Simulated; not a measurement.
# C3H9BClNSi: one molecule under many settings, part 2 of 2

Gaussian basis; the settings change from run to run. The steps go on from the part before.

## Step 8: PBE-QIDH/aug-cc-pVDZ

Options: atoms shaken by 0.08 Å, the search for lower states set to full.

Contents of in.yaml:

```yaml
crystal:
  periodic: [false, false, false]
  atoms:
    - {symbol: B, position_ang: [-1.448479, -0.445968, 1.082618]}
    - {symbol: N, position_ang: [-0.375745, -0.674628, 0.290350]}
    - {symbol: C, position_ang: [1.038865, -0.330332, 0.599229]}
    - {symbol: C, position_ang: [1.409348, 1.225140, 0.383897]}
    - {symbol: C, position_ang: [0.448760, 2.066999, -0.146554]}
    - {symbol: Si, position_ang: [-0.772556, -1.386417, -1.263750]}
    - {symbol: Cl, position_ang: [-0.679801, -0.156504, -2.838277]}
    - {symbol: H, position_ang: [-1.172055, -0.134280, 2.237548]}
    - {symbol: H, position_ang: [-2.482151, -0.684254, 0.845335]}
    - {symbol: H, position_ang: [1.764743, -0.915753, 0.011748]}
    - {symbol: H, position_ang: [1.280208, -0.583103, 1.586941]}
    - {symbol: H, position_ang: [2.401340, 1.496766, 0.701788]}
    - {symbol: H, position_ang: [-0.583800, 1.839827, -0.395317]}
    - {symbol: H, position_ang: [0.870724, 3.179822, -0.343935]}
    - {symbol: H, position_ang: [-2.058360, -2.133996, -1.204392]}
    - {symbol: H, position_ang: [0.463914, -2.524183, -1.624684]}
basis:
  gaussian: {orbitals: aug-cc-pVDZ}
hamiltonian: {xc: {name: PBE-QIDH}}
scf: {lower_state_search: full}
output: {forces: true}
```

Launch:

```
> dft run in.yaml --threads 4 --pin off --events-out ev --progress --plain --max-ram 11315MiB
```

Log:

```text
Functional definition: PBE-QIDH
  name "PBE-QIDH"
  cite "Brémond, Sancho-García, Pérez-Jiménez & Adamo, J. Chem. Phys. 141, 031101 (2014) doi:10.1063/1.4890314"
  cite "Perdew, Burke & Ernzerhof, Phys. Rev. Lett. 77, 3865 (1996) doi:10.1103/PhysRevLett.77.3865"
  parameter a = 3^(-1/3)
  parameter c = 1/3
  exchange = (1 - a)*pbe_x + a*exact_x
  correlation = (1 - c)*pbe_c + c*(mp2_os + mp2_ss)
2473 factors; integrals over basis functions are off by at most 5.9e-4 eV
mean field evaluation 1: about -25788.4678 eV, gradient 4.8e1 eV
mean field evaluation 2: about -25788.5428 eV, gradient 4.8e1 eV
mean field evaluation 4: about -25794.2509 eV, gradient 6.2e0 eV
mean field evaluation 8: about -25794.3413 eV, gradient 3.0e-1 eV
mean field evaluation 16: about -25794.3416 eV, gradient 2.0e-4 eV
mean field -25794.34160606 eV, -947.9245699900 hartree, gradient 5.8e-6 eV, S^2 0.000000; 0 other end points of the search recorded, 0 dependent functions left out
15 core orbitals not correlated: weight in the atoms' cores, before any rotation towards them, 1.000 or more for the frozen orbitals, at most 0.000 for the correlated occupied ones
reference -25794.34164130 eV, -947.9245712852 hartree; 20, 20 occupied and 215, 215 virtual orbitals, 2473 factors
second order -29.39905440 eV of doubles, -0.00000000 eV of singles
the calculation of the forces begins
Total energy: -25804.14132610 eV, -948.2847030591 hartree
Atom 0 at    -1.448479    -0.445968     1.082618 Å, force     2.344760     0.985016     4.164543 eV/Å
Atom 1 at    -0.375745    -0.674628     0.290350 Å, force     2.429613    -0.077036    -2.168551 eV/Å
Atom 2 at     1.038865    -0.330332     0.599229 Å, force    -0.090350     2.323846    -1.635747 eV/Å
Atom 3 at     1.409348     1.225140     0.383897 Å, force    -4.129929    -1.789308    -0.958843 eV/Å
Atom 4 at     0.448760     2.066999    -0.146554 Å, force     4.089589     2.098396     0.694029 eV/Å
Atom 5 at    -0.772556    -1.386417    -1.263750 Å, force     2.388856    -3.480135     0.114047 eV/Å
Atom 6 at    -0.679801    -0.156504    -2.838277 Å, force    -0.155662     1.134786    -1.133383 eV/Å
Atom 7 at    -1.172055    -0.134280     2.237548 Å, force    -0.290339     0.247300    -0.408496 eV/Å
Atom 8 at    -2.482151    -0.684254     0.845335 Å, force    -3.316364    -0.684436    -1.263590 eV/Å
Atom 9 at     1.764743    -0.915753     0.011748 Å, force    -0.492959    -0.009244    -0.349310 eV/Å
Atom 10 at     1.280208    -0.583103     1.586941 Å, force    -0.029824    -0.396223     1.990155 eV/Å
Atom 11 at     2.401340     1.496766     0.701788 Å, force     0.344896     0.371476    -0.172116 eV/Å
Atom 12 at    -0.583800     1.839827    -0.395317 Å, force     0.224728    -0.214555    -0.040172 eV/Å
Atom 13 at     0.870724     3.179822    -0.343935 Å, force    -1.507980    -2.616692     0.476832 eV/Å
Atom 14 at    -2.058360    -2.133996    -1.204392 Å, force     0.055525     0.398291     0.024603 eV/Å
Atom 15 at     0.463914    -2.524183    -1.624684 Å, force    -1.864562     1.708518     0.665998 eV/Å
Dipole moment:     0.211882    -0.015064     0.108950 e Å
```

Run time: 36 s. Hardware: 4 threads of Arm Neoverse V1, shared host; peak memory 1.2 GiB.

Largest force 4.880 eV/Å, dipole 1.15 D.

## Step 9: wB97M-V/def2-TZVP

Set apart from the defaults: charge -1, multiplicity 2.

Contents of in.yaml:

```yaml
crystal:
  periodic: [false, false, false]
  atoms:
    - {symbol: B, position_ang: [-1.385876, -0.487622, 1.186089]}
    - {symbol: N, position_ang: [-0.362489, -0.680694, 0.246608]}
    - {symbol: C, position_ang: [1.009259, -0.287076, 0.556711]}
    - {symbol: C, position_ang: [1.320004, 1.157539, 0.321971]}
    - {symbol: C, position_ang: [0.471240, 2.089244, -0.080107]}
    - {symbol: Si, position_ang: [-0.686850, -1.429421, -1.285449]}
    - {symbol: Cl, position_ang: [-0.601230, -0.096407, -2.846718]}
    - {symbol: H, position_ang: [-1.112203, -0.044435, 2.264335]}
    - {symbol: H, position_ang: [-2.507962, -0.783123, 0.894381]}
    - {symbol: H, position_ang: [1.709412, -0.898335, -0.027654]}
    - {symbol: H, position_ang: [1.213281, -0.524091, 1.606959]}
    - {symbol: H, position_ang: [2.354488, 1.426265, 0.524735]}
    - {symbol: H, position_ang: [-0.565507, 1.864150, -0.300751]}
    - {symbol: H, position_ang: [0.792388, 3.115173, -0.211783]}
    - {symbol: H, position_ang: [-2.040648, -2.011288, -1.254190]}
    - {symbol: H, position_ang: [0.369892, -2.432579, -1.550937]}
basis:
  gaussian: {orbitals: def2-TZVP}
total_charge: -1
magnetization: {spin_polarized: true, initial_magnetization: 1}
hamiltonian: {xc: {name: wB97M-V}}
output: {forces: true}
```

The command is unchanged.

Log:

```text
Functional definition: wB97M-V
  name "wB97M-V"
  cite "Mardirossian & Head-Gordon, J. Chem. Phys. 144, 214110 (2016) doi:10.1063/1.4952647"
  cite "Becke, J. Chem. Phys. 107, 8554 (1997) doi:10.1063/1.475007"
  cite "Vydrov & Van Voorhis, J. Chem. Phys. 133, 244103 (2010) doi:10.1063/1.3521275"
  # Of w^i u^j: cxij and so on, Table III.
  parameter omega = 0.3/bohr
  parameter cx = 0.15
  parameter cx01 = 1.007
  parameter cx10 = 0.259
  parameter css00 = 0.443
  parameter css04 = -1.437
  parameter css10 = -4.535
  parameter css20 = -3.390
  parameter css43 = 4.278
  parameter cos00 = 1.000
  parameter cos10 = 1.358
  parameter cos20 = 2.924
  parameter cos21 = -8.812
  parameter cos60 = -1.390
  parameter cos61 = 9.142
  parameter b = 6.0
  parameter c = 0.01
  gx(w, u) = 1 - cx + cx01*u + cx10*w
  gss(w, u) = css00 + css04*u^4 + css10*w + css20*w^2 + css43*w^4*u^3
  gos(w, u) = cos00 + cos10*w + (cos20 + cos21*u)*w^2 + (cos60 + cos61*u)*w^6
  exchange = spin_sum(e_x_unif_sr(omega)*gx(b97_w, b97_u_x)) + cx*exact_x_sr(omega) + exact_x_lr(omega)
  correlation = spin_sum(e_c_pw_mod_same_spin*gss(b97_w, b97_u_same))
      + integral(e_c_pw_mod_opposite_spin*gos(b97_w_opposite, b97_u_opposite)) + vv10(b, c)
1775 factors; their error is unknown
473 factors; integrals over basis functions are off by at most 1.8e-5 eV
mean field evaluation 1: about -25816.2561 eV, gradient 3.7e1 eV
mean field evaluation 2: about -25811.8892 eV, gradient 4.5e1 eV
mean field evaluation 4: about -25822.8560 eV, gradient 3.2e0 eV
mean field evaluation 8: about -25822.9569 eV, gradient 3.5e-1 eV
mean field evaluation 16: about -25823.8930 eV, gradient 1.9e-1 eV
mean field evaluation 32: about -25823.1071 eV, gradient 4.8e0 eV
mean field -25823.91406049 eV, -949.0113376453 hartree, gradient 1.8e-5 eV, S^2 0.751886; 6 other end points of the search recorded, 0 dependent functions left out
the calculation of the forces begins
reference -25823.91412154 eV, -949.0113398891 hartree; 36, 35 occupied and 247, 248 virtual orbitals, 1775 factors
Total energy: -25823.91412154 eV, -949.0113398891 hartree
Atom 0 at    -1.385876    -0.487622     1.186089 Å, force    -2.314840     0.440690     2.224047 eV/Å
Atom 1 at    -0.362489    -0.680694     0.246608 Å, force     2.526226    -0.982286    -3.249021 eV/Å
Atom 2 at     1.009259    -0.287076     0.556711 Å, force    -0.807748    -0.383643    -0.374722 eV/Å
Atom 3 at     1.320004     1.157539     0.321971 Å, force     0.126852     0.147086     0.028976 eV/Å
Atom 4 at     0.471240     2.089244    -0.080107 Å, force    -0.002623     0.008826    -0.159300 eV/Å
Atom 5 at    -0.686850    -1.429421    -1.285449 Å, force     0.272341     0.399310     2.361455 eV/Å
Atom 6 at    -0.601230    -0.096407    -2.846718 Å, force    -0.034717     0.333940    -0.784212 eV/Å
Atom 7 at    -1.112203    -0.044435     2.264335 Å, force     0.052550     0.189729     0.162604 eV/Å
Atom 8 at    -2.507962    -0.783123     0.894381 Å, force    -0.216099    -0.088327    -0.052432 eV/Å
Atom 9 at     1.709412    -0.898335    -0.027654 Å, force     0.151268     0.017640    -0.088837 eV/Å
Atom 10 at     1.213281    -0.524091     1.606959 Å, force    -0.019372    -0.020793     0.189142 eV/Å
Atom 11 at     2.354488     1.426265     0.524735 Å, force     0.090969     0.102018     0.066313 eV/Å
Atom 12 at    -0.565507     1.864150    -0.300751 Å, force    -0.007054    -0.125999     0.149826 eV/Å
Atom 13 at     0.792388     3.115173    -0.211783 Å, force     0.066190     0.034684     0.011986 eV/Å
Atom 14 at    -2.040648    -2.011288    -1.254190 Å, force     0.090993    -0.044652    -0.220399 eV/Å
Atom 15 at     0.369892    -2.432579    -1.550937 Å, force     0.025062    -0.028223    -0.265426 eV/Å
Dipole moment:     1.030032     0.143508    -1.300593 e Å
```

Run time: 60 s. Hardware: 4 threads of Arm Neoverse V1, shared host; peak memory 1.9 GiB.

Largest force 4.231 eV/Å, ⟨S²⟩ 0.752.

## Step 10: RPBE/def2-TZVP

Options: a point charge of 0.50 e beside it.

in.yaml: that of step 9 with these lines changed.

```diff
@@ -20,6 +20,3 @@
 basis:
-  gaussian: {orbitals: def2-TZVP}
-total_charge: -1
-magnetization: {spin_polarized: true, initial_magnetization: 1}
-hamiltonian: {xc: {name: wB97M-V}}
-output: {forces: true}
+  gaussian: {orbitals: def2-TZVP, point_charges: [{charge: 0.50, position_ang: [5.091, -0.390, -0.228]}]}
+hamiltonian: {xc: {name: RPBE}}
```

The command is unchanged.

Log:

```text
Functional definition: RPBE
  name "RPBE"
  cite "Hammer, Hansen & Nørskov, Phys. Rev. B 59, 7413 (1999) doi:10.1103/PhysRevB.59.7413"
  cite "Perdew, Burke & Ernzerhof, Phys. Rev. Lett. 77, 3865 (1996) doi:10.1103/PhysRevLett.77.3865"
  parameter kappa = 0.804
  parameter beta = 0.06672455060314922
  exchange = rpbe_x(kappa = kappa, mu = beta*pi^2/3)
  correlation = pbe_c(beta = beta)
1768 factors; their error is unknown
mean field evaluation 1: about -25811.7691 eV, gradient 8.0e1 eV
mean field evaluation 2: about -25764.6353 eV, gradient 1.5e2 eV
mean field evaluation 4: about -25826.2928 eV, gradient 1.6e1 eV
mean field evaluation 8: about -25826.9081 eV, gradient 1.2e-1 eV
mean field evaluation 16: about -25826.8634 eV, gradient 8.5e-4 eV
mean field -25826.86340634 eV, -949.1197241061 hartree, gradient 6.2e-5 eV, S^2 0.000000; 0 other end points of the search recorded, 0 dependent functions left out
reference -25826.86346137 eV, -949.1197261287 hartree; 35, 35 occupied and 248, 248 virtual orbitals, 1768 factors
Total energy: -25826.86346137 eV, -949.1197261287 hartree
```

It took 3.7 s on 4 threads of Arm Neoverse V1, shared host.

## Step 11: All runs side by side

```
               level  charge  multiplicity               geometry  functions  energy (eV)   time
rPW86-PBE/def2-mTZVP       0             3                relaxed        166   -25854.217   28 s
   PBEsol/def2-TZVPP       0             1                relaxed        365   -25806.561  4.6 s
         B97/pcseg-2       1             2                 shaken        344   -25813.255   62 s
      B3LYP5/cc-pVDZ       0             1                relaxed        151   -25820.210  3.4 s
 r2SCAN0/aug-cc-pVTZ       0             1                relaxed        537   -25823.579   46 s
  revPBE/aug-cc-pVTZ       0             1   shaken, point charge        537   -25823.784   16 s
PBE-QIDH/aug-cc-pVDZ       0             1                 shaken        250   -25804.141   36 s
   wB97M-V/def2-TZVP      -1             2                relaxed        283   -25823.914   60 s
      RPBE/def2-TZVP       0             1  relaxed, point charge        283   -25826.863  3.7 s
```

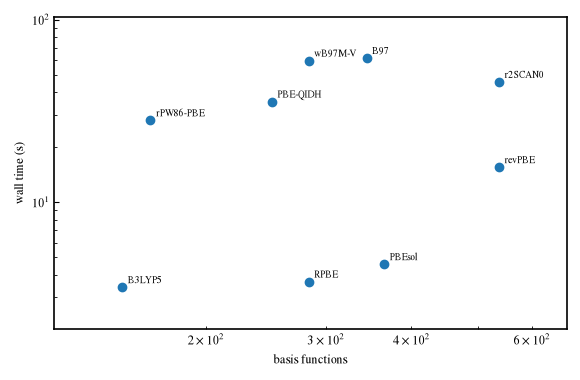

Wall time against the number of basis functions (shared host).

## Step 12: What came out

What follows sums up all 2 parts.

```
                                         quantity                  value
                                             runs                      9
                                         quickest  B3LYP5/cc-pVDZ, 3.4 s
                                          slowest      B97/pcseg-2, 62 s
spread of total energies, same state and geometry                17.0 eV
                  dipole, same state and geometry         1.70 to 1.71 D
```

Run time spans a factor of 18, from B3LYP5/cc-pVDZ to B97/pcseg-2. The jobs differ in tasks and options as well as level. The totals spread over 17 eV; they can't be compared across methods or bases. Some of these runs are scalar-relativistic and others not, which shifts the totals of all-electron atoms past neon by several eV an atom and more; core potentials, where a basis has them, take the core out of the total altogether. At the PBE0-D4/def2-TZVP geometry and in the same state, the sound runs without point charges leave forces up to 0.91 eV/Å (B3LYP5/cc-pVDZ), against 4.9 eV/Å where the atoms were moved.
